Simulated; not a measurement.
**GaH₈NO₂Si₂: a spread of methods and bases**

How do the results and run time of GaH₈NO₂Si₂ respond when the settings are drawn wide?

The runs use an electronic-structure code, Gaussian basis; the settings change from run to run.

## (1) The molecule

The structure was relaxed beforehand with PBE0-D4 in a triple-zeta def2 set.

SMILES `[NH2][Ga]([O][SiH3])[O][SiH3]`, 14 atoms, charge 0, spin multiplicity 1.

Atoms are counted from 1 here; the program's logs count them from 0.

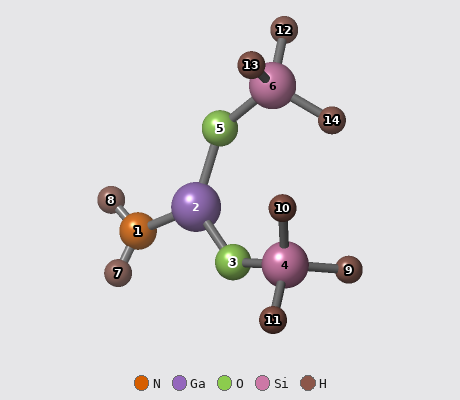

The geometry (nitrogen orange, gallium purple, oxygen green, silicon pink, hydrogen brown); atoms are numbered from 1 in the order of the file.

Geometry (Å):

```
N    -0.86022   -2.08740    2.06778
Ga   -0.32474   -0.86535    0.86846
O     0.26689   -1.36976   -0.72289
Si    0.85940   -0.70974   -2.09176
O    -0.45940    0.86355    1.22819
Si   -0.28005    2.30347    0.48328
H    -0.63101   -3.06016    1.95963
H    -1.03832   -1.83607    3.02466
H    -0.24297   -0.32600   -3.01467
H     1.66779    0.50762   -1.79707
H     1.72890   -1.70795   -2.76720
H    -1.13736    3.30639    1.16719
H     1.13584    2.75773    0.54356
H    -0.68473    2.22368   -0.94915
```

## (2) r2SCANh/def2-SVP

This run has charge -1, multiplicity 2, atoms shaken by 0.15 Å, D3(BJ) with three-body dispersion.

Contents of in.yaml:

```yaml
crystal:
  periodic: [false, false, false]
  atoms:
    - {symbol: N, position_ang: [-0.890879, -2.228129, 2.177050]}
    - {symbol: Ga, position_ang: [-0.211448, -0.684107, 0.707915]}
    - {symbol: O, position_ang: [0.096030, -1.349903, -0.714246]}
    - {symbol: Si, position_ang: [0.806027, -0.611530, -2.223586]}
    - {symbol: O, position_ang: [-0.299766, 0.884505, 1.097699]}
    - {symbol: Si, position_ang: [-0.365499, 2.162561, 0.380189]}
    - {symbol: H, position_ang: [-0.648375, -3.184817, 2.075596]}
    - {symbol: H, position_ang: [-0.936903, -1.663472, 3.023326]}
    - {symbol: H, position_ang: [-0.133623, -0.562003, -3.048402]}
    - {symbol: H, position_ang: [1.712585, 0.575118, -1.852873]}
    - {symbol: H, position_ang: [2.043827, -1.827613, -2.851843]}
    - {symbol: H, position_ang: [-0.931956, 3.323069, 1.179100]}
    - {symbol: H, position_ang: [0.999531, 2.908719, 0.373273]}
    - {symbol: H, position_ang: [-0.714366, 2.285334, -0.880465]}
basis:
  gaussian: {orbitals: def2-SVP}
total_charge: -1
magnetization: {spin_polarized: true, initial_magnetization: 1}
hamiltonian: {xc: {name: r2SCANh}, dispersion: d3bjatm}
output: {forces: true}
```

Run with:

```console
$ dft run in.yaml --threads 4 --pin off --events-out ev --progress --plain --max-ram 11315MiB
```

The program printed (excerpt; [...] marks lines left out):

```text
Functional definition: r2SCANh
  name "r2SCANh"
  cite "Bursch, Neugebauer, Ehlert & Grimme, J. Chem. Phys. 156, 134105 (2022) doi:10.1063/5.0086040"
  cite "Furness, Kaplan, Ning, Perdew & Sun, J. Phys. Chem. Lett. 11, 8208 (2020) doi:10.1021/acs.jpclett.0c02405"
  cite "Furness, Kaplan, Ning, Perdew & Sun, J. Phys. Chem. Lett. 11, 9248 (2020) doi:10.1021/acs.jpclett.0c03077"
  parent r2scan
[...]
1460 factors; integrals over basis functions are off by at most 1.2e-3 eV
[...]
mean field -73824.06782060 eV, -2712.9844526568 hartree, gradient 6.9e-5 eV, S^2 0.755338; 1 other end points of the search recorded, 0 dependent functions left out
[...]
reference -73824.06783661 eV, -2712.9844532449 hartree; 46, 45 occupied and 104, 105 virtual orbitals, 1460 factors
Total energy: -73824.17504908 eV, -2712.9883932305 hartree
Atom 0 at    -0.890879    -2.228129     2.177050 Å, force    -0.472500     4.318254    -2.528101 eV/Å
Atom 1 at    -0.211448    -0.684107     0.707915 Å, force    -0.738069    -7.019808     6.978027 eV/Å
Atom 2 at     0.096030    -1.349903    -0.714246 Å, force     2.250103    -2.024512    -9.221240 eV/Å
Atom 3 at     0.806027    -0.611530    -2.223586 Å, force     7.058580    -3.138537     6.316893 eV/Å
Atom 4 at    -0.299766     0.884505     1.097699 Å, force    -0.939705    -1.010704     5.934253 eV/Å
Atom 5 at    -0.365499     2.162561     0.380189 Å, force     2.757556     9.655129     0.701705 eV/Å
Atom 6 at    -0.648375    -3.184817     2.075596 Å, force     0.587715    -0.755953     0.687575 eV/Å
Atom 7 at    -0.936903    -1.663472     3.023326 Å, force     0.316975    -1.295060     0.409368 eV/Å
Atom 8 at    -0.133623    -0.562003    -3.048402 Å, force    -5.348254     0.752045    -4.913613 eV/Å
Atom 9 at     1.712585     0.575118    -1.852873 Å, force    -0.805376    -0.348499    -0.345771 eV/Å
Atom 10 at     2.043827    -1.827613    -2.851843 Å, force    -1.947431     1.720145     0.943408 eV/Å
Atom 11 at    -0.931956     3.323069     1.179100 Å, force    -0.818416    -0.400022    -0.105080 eV/Å
Atom 12 at     0.999531     2.908719     0.373273 Å, force    -0.149538    -0.597538    -0.271934 eV/Å
Atom 13 at    -0.714366     2.285334    -0.880465 Å, force    -1.751640     0.145059    -4.585489 eV/Å
Dipole moment:    -0.334005     0.216680    -0.030637 e Å
```

It took 24 s on 4 threads of Intel Xeon at 2.50GHz, shared host; peak memory 0.79 GiB.

Largest force 10.066 eV/Å, ⟨S²⟩ 0.755.

## (3) BHLYP/def2-SVP

Contents of in.yaml:

```yaml
crystal:
  periodic: [false, false, false]
  atoms:
    - {symbol: N, position_ang: [-0.860220, -2.087397, 2.067782]}
    - {symbol: Ga, position_ang: [-0.324743, -0.865355, 0.868460]}
    - {symbol: O, position_ang: [0.266888, -1.369764, -0.722889]}
    - {symbol: Si, position_ang: [0.859395, -0.709736, -2.091756]}
    - {symbol: O, position_ang: [-0.459402, 0.863546, 1.228187]}
    - {symbol: Si, position_ang: [-0.280053, 2.303473, 0.483276]}
    - {symbol: H, position_ang: [-0.631007, -3.060158, 1.959628]}
    - {symbol: H, position_ang: [-1.038324, -1.836070, 3.024660]}
    - {symbol: H, position_ang: [-0.242971, -0.326001, -3.014666]}
    - {symbol: H, position_ang: [1.667785, 0.507622, -1.797069]}
    - {symbol: H, position_ang: [1.728901, -1.707953, -2.767203]}
    - {symbol: H, position_ang: [-1.137358, 3.306393, 1.167186]}
    - {symbol: H, position_ang: [1.135839, 2.757730, 0.543558]}
    - {symbol: H, position_ang: [-0.684729, 2.223680, -0.949153]}
basis:
  gaussian: {orbitals: def2-SVP}
hamiltonian: {xc: {name: BHLYP}}
output: {forces: true}
```

Same command.

The program printed (excerpt; [...] marks lines left out):

```text
Functional definition: BHLYP
  name "BHLYP"
  cite "Becke, J. Chem. Phys. 98, 1372 (1993) doi:10.1063/1.464304"
  cite "Becke, Phys. Rev. A 38, 3098 (1988) doi:10.1103/PhysRevA.38.3098"
  cite "Lee, Yang & Parr, Phys. Rev. B 37, 785 (1988) doi:10.1103/PhysRevB.37.785"
[...]
1457 factors; integrals over basis functions are off by at most 1.2e-3 eV
[...]
mean field -73832.02870570 eV, -2713.2770097880 hartree, gradient 4.6e-5 eV, S^2 0.000000; 0 other end points of the search recorded, 0 dependent functions left out
[...]
reference -73832.02893876 eV, -2713.2770183527 hartree; 45, 45 occupied and 105, 105 virtual orbitals, 1457 factors
Total energy: -73832.02893876 eV, -2713.2770183527 hartree
Atom 0 at    -0.860220    -2.087397     2.067782 Å, force     0.124882     0.114462    -0.083402 eV/Å
[...]
Atom 4 at    -0.459402     0.863546     1.228187 Å, force     0.019150    -0.499867    -0.006486 eV/Å
Atom 5 at    -0.280053     2.303473     0.483276 Å, force     0.016532     0.550883    -0.078095 eV/Å
Atom 6 at    -0.631007    -3.060158     1.959628 Å, force    -0.040047    -0.009475     0.025580 eV/Å
Atom 7 at    -1.038324    -1.836070     3.024660 Å, force    -0.026848    -0.037399     0.002141 eV/Å
Atom 8 at    -0.242971    -0.326001    -3.014666 Å, force     0.092920    -0.014115     0.047573 eV/Å
Atom 9 at     1.667785     0.507622    -1.797069 Å, force    -0.050338    -0.083872    -0.021850 eV/Å
Atom 10 at     1.728901    -1.707953    -2.767203 Å, force    -0.047384     0.103693     0.015351 eV/Å
Atom 11 at    -1.137358     3.306393     1.167186 Å, force     0.071940    -0.037876    -0.082345 eV/Å
Atom 12 at     1.135839     2.757730     0.543558 Å, force    -0.101398    -0.012201    -0.019416 eV/Å
Atom 13 at    -0.684729     2.223680    -0.949153 Å, force     0.025175     0.009046     0.097306 eV/Å
Dipole moment:     0.011038    -0.258411     0.300702 e Å
```

It took 8.1 s on 4 threads of Intel Xeon at 2.50GHz, shared host; peak memory 0.45 GiB.

Largest force 0.557 eV/Å, dipole 1.91 D.

## (4) B3LYP5/def2-SVPD

in.yaml: that of step 3 with these lines changed.

```diff
@@ -18,4 +18,4 @@
 basis:
-  gaussian: {orbitals: def2-SVP}
-hamiltonian: {xc: {name: BHLYP}}
+  gaussian: {orbitals: def2-SVPD}
+hamiltonian: {xc: {name: B3LYP5}}
 output: {forces: true}
```

Launched as before.

The program printed (excerpt; [...] marks lines left out):

```text
Functional definition: B3LYP5
  name "B3LYP5"
  cite "Stephens, Devlin, Chabalowski & Frisch, J. Phys. Chem. 98, 11623 (1994) doi:10.1021/j100096a001"
  cite "Becke, Phys. Rev. A 38, 3098 (1988) doi:10.1103/PhysRevA.38.3098"
  cite "Lee, Yang & Parr, Phys. Rev. B 37, 785 (1988) doi:10.1103/PhysRevB.37.785"
  cite "Vosko, Wilk & Nusair, Can. J. Phys. 58, 1200 (1980) doi:10.1139/p80-159"
[...]
2089 factors; integrals over basis functions are off by at most 9.9e-4 eV
[...]
mean field -73829.35878895 eV, -2713.1788921570 hartree, gradient 6.5e-5 eV, S^2 0.000000; 0 other end points of the search recorded, 0 dependent functions left out
[...]
reference -73829.35913797 eV, -2713.1789049836 hartree; 45, 45 occupied and 171, 171 virtual orbitals, 2089 factors
Total energy: -73829.35913797 eV, -2713.1789049836 hartree
[...]
Atom 4 at    -0.459402     0.863546     1.228187 Å, force    -0.139863    -0.665142     0.548488 eV/Å
Atom 5 at    -0.280053     2.303473     0.483276 Å, force     0.101074     1.071610    -0.456844 eV/Å
Atom 6 at    -0.631007    -3.060158     1.959628 Å, force     0.002002    -0.320186    -0.024214 eV/Å
Atom 7 at    -1.038324    -1.836070     3.024660 Å, force    -0.120331     0.046021     0.294464 eV/Å
Atom 8 at    -0.242971    -0.326001    -3.014666 Å, force    -0.064758     0.018969    -0.049437 eV/Å
Atom 9 at     1.667785     0.507622    -1.797069 Å, force     0.041954     0.056854     0.018108 eV/Å
Atom 10 at     1.728901    -1.707953    -2.767203 Å, force     0.052632    -0.059887    -0.041816 eV/Å
Atom 11 at    -1.137358     3.306393     1.167186 Å, force    -0.051702     0.061355     0.040681 eV/Å
Atom 12 at     1.135839     2.757730     0.543558 Å, force     0.080307     0.022228     0.006607 eV/Å
Atom 13 at    -0.684729     2.223680    -0.949153 Å, force    -0.023871    -0.007088    -0.068439 eV/Å
Dipole moment:    -0.002108    -0.256093     0.293019 e Å
```

Wall time 19 s (4 threads of Intel Xeon at 2.50GHz, shared host); peak memory 0.82 GiB.

Largest force 1.169 eV/Å, dipole 1.87 D.

## (5) wB97/x2c-TZVPPall

This run has atoms shaken by 0.08 Å, high accuracy.

Contents of in.yaml:

```yaml
crystal:
  periodic: [false, false, false]
  atoms:
    - {symbol: N, position_ang: [-0.740414, -2.026326, 2.082789]}
    - {symbol: Ga, position_ang: [-0.403268, -0.814742, 0.714622]}
    - {symbol: O, position_ang: [0.249568, -1.436861, -0.717519]}
    - {symbol: Si, position_ang: [0.758431, -0.482035, -2.125947]}
    - {symbol: O, position_ang: [-0.351165, 0.853496, 1.311243]}
    - {symbol: Si, position_ang: [-0.395624, 2.296022, 0.484756]}
    - {symbol: H, position_ang: [-0.625753, -2.969809, 1.956932]}
    - {symbol: H, position_ang: [-1.076865, -1.904478, 2.935947]}
    - {symbol: H, position_ang: [-0.183670, -0.277586, -2.978189]}
    - {symbol: H, position_ang: [1.580465, 0.540687, -1.728066]}
    - {symbol: H, position_ang: [1.815758, -1.681378, -2.754313]}
    - {symbol: H, position_ang: [-1.215668, 3.170485, 1.162261]}
    - {symbol: H, position_ang: [1.116428, 2.726131, 0.579882]}
    - {symbol: H, position_ang: [-0.670299, 2.181846, -0.831282]}
basis:
  gaussian: {orbitals: x2c-TZVPPall}
hamiltonian: {xc: {name: wB97}}
accuracy: high
```

The command is unchanged.

The program printed (excerpt; [...] marks lines left out):

```text
Functional definition: wB97
  name "wB97"
  cite "Chai & Head-Gordon, J. Chem. Phys. 128, 084106 (2008) doi:10.1063/1.2834918"
  cite "Becke, J. Chem. Phys. 107, 8554 (1997) doi:10.1063/1.475007"
[...]
  # The coefficients of nought are those of the uniform gas.
[...]
      + integral(e_c_pw_opposite_spin*poly(b97_u_opposite, 1, cos1, cos2, cos3, cos4))
5927 factors; integrals over basis functions are off by at most 1.4e-7 eV
1090 factors; integrals over basis functions are off by at most 2.3e-9 eV
[...]
mean field -74410.65254702 eV, -2734.5410437513 hartree, gradient 7.7e-8 eV, S^2 0.000000; 0 other end points of the search recorded, 0 dependent functions left out
reference -74410.65254560 eV, -2734.5410436991 hartree; 45, 45 occupied and 292, 292 virtual orbitals, 5927 factors
Total energy: -74410.65254560 eV, -2734.5410436991 hartree
Relativity: scalar
```

Wall time 2 min (4 threads of Intel Xeon at 2.50GHz, shared host); peak memory 4.1 GiB.

## (6) RPA/def2-SVPD

Set apart from the defaults: multiplicity 3, a point charge of 0.50 e beside it, high accuracy.

Contents of in.yaml:

```yaml
crystal:
  periodic: [false, false, false]
  atoms:
    - {symbol: N, position_ang: [-0.860220, -2.087397, 2.067782]}
    - {symbol: Ga, position_ang: [-0.324743, -0.865355, 0.868460]}
    - {symbol: O, position_ang: [0.266888, -1.369764, -0.722889]}
    - {symbol: Si, position_ang: [0.859395, -0.709736, -2.091756]}
    - {symbol: O, position_ang: [-0.459402, 0.863546, 1.228187]}
    - {symbol: Si, position_ang: [-0.280053, 2.303473, 0.483276]}
    - {symbol: H, position_ang: [-0.631007, -3.060158, 1.959628]}
    - {symbol: H, position_ang: [-1.038324, -1.836070, 3.024660]}
    - {symbol: H, position_ang: [-0.242971, -0.326001, -3.014666]}
    - {symbol: H, position_ang: [1.667785, 0.507622, -1.797069]}
    - {symbol: H, position_ang: [1.728901, -1.707953, -2.767203]}
    - {symbol: H, position_ang: [-1.137358, 3.306393, 1.167186]}
    - {symbol: H, position_ang: [1.135839, 2.757730, 0.543558]}
    - {symbol: H, position_ang: [-0.684729, 2.223680, -0.949153]}
basis:
  gaussian: {orbitals: def2-SVPD, point_charges: [{charge: 0.50, position_ang: [4.653, -0.115, -0.377]}]}
magnetization: {spin_polarized: true, initial_magnetization: 2}
hamiltonian: {xc: {name: HF}}
correlation: {method: rpa}
accuracy: high
```

Same command.

The program printed:

```text
Functional definition: HF
  name "HF"
  cite "Fock, Z. Phys. 61, 126 (1930) doi:10.1007/BF01340294"
  parent pbe
  exchange = exact_x
  correlation = 0
4299 factors; integrals over basis functions are off by at most 5.1e-9 eV
mean field evaluation 1: about -73716.9311 eV, gradient 4.0e1 eV
mean field evaluation 2: about -73717.0341 eV, gradient 4.0e1 eV
mean field evaluation 4: about -73725.2901 eV, gradient 4.5e0 eV
mean field evaluation 8: about -73725.8025 eV, gradient 6.7e-1 eV
mean field evaluation 16: about -73725.8602 eV, gradient 1.8e-6 eV
mean field evaluation 32: about -73725.4314 eV, gradient 3.7e0 eV
mean field -73725.86015018 eV, -2709.3753873364 hartree, gradient 3.2e-8 eV, S^2 2.011290; 4 other end points of the search recorded, 0 dependent functions left out
22 core orbitals not correlated: weight in the atoms' cores, before any rotation towards them, 1.000 or more for the frozen orbitals, at most 0.000 for the correlated occupied ones
reference -73725.86015018 eV, -2709.3753873364 hartree; 24, 22 occupied and 170, 172 virtual orbitals, 4299 factors
Total energy: -73755.69150214 eV, -2710.4716693005 hartree
```

Run time: 1.7 min. Hardware: 4 threads of Intel Xeon at 2.50GHz, shared host; peak memory 1.9 GiB.

⟨S²⟩ 2.011.

[end of part 1 of 2]
